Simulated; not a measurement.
# How the valence spectrum of CH₃F changes with photon energy

CH₃F, monoclinic, space group P2₁/c (No. 14); a = 3.960 Å, b = 7.502 Å, c = 6.831 Å and β = 112.7°. Computed with r²SCAN (a plane-wave cutoff of 500 eV and 6 × 4 × 4 k-points); the density of states was taken on 10 × 6 × 6 k-points. Each shell's density of states is weighted with its atomic cross section and its angular factor (linearly polarised light, analyser at 0°) and broadened (Gaussian of 0.1 eV, Lorentzian of 0.2 eV).

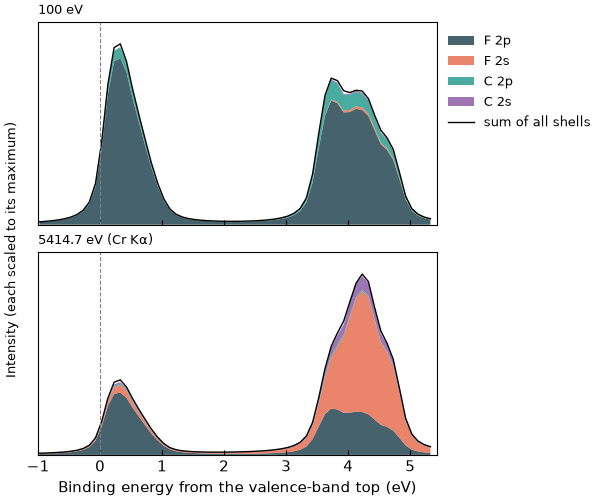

At 100 eV the plotted intensity is mostly F 2p (88 %). At 5414.7 eV the plotted intensity is a mix of F 2s (49 %) and F 2p (42 %). The share of F 2s grows the most on going to the higher photon energy. Between 100 and 5414.7 eV the cross section per electron falls by a factor of 420000 for F 2p and of 6900 for F 2s. Other strong lines lie outside the plot: C 2s at 10.0 eV and F 2s at 23.3 eV.

Measured spectra hold satellites and a background too, and their peaks are shifted by self-energy effects.

Cost of the run (SCF, bands and DOS, r2SCAN, H3CF, 20 atoms, k-mesh 6×4×4, cutoff 500 eV, dense mesh 10×6×6): 1.9 min of wall time on 2 threads of Arm Neoverse V2, shared host.
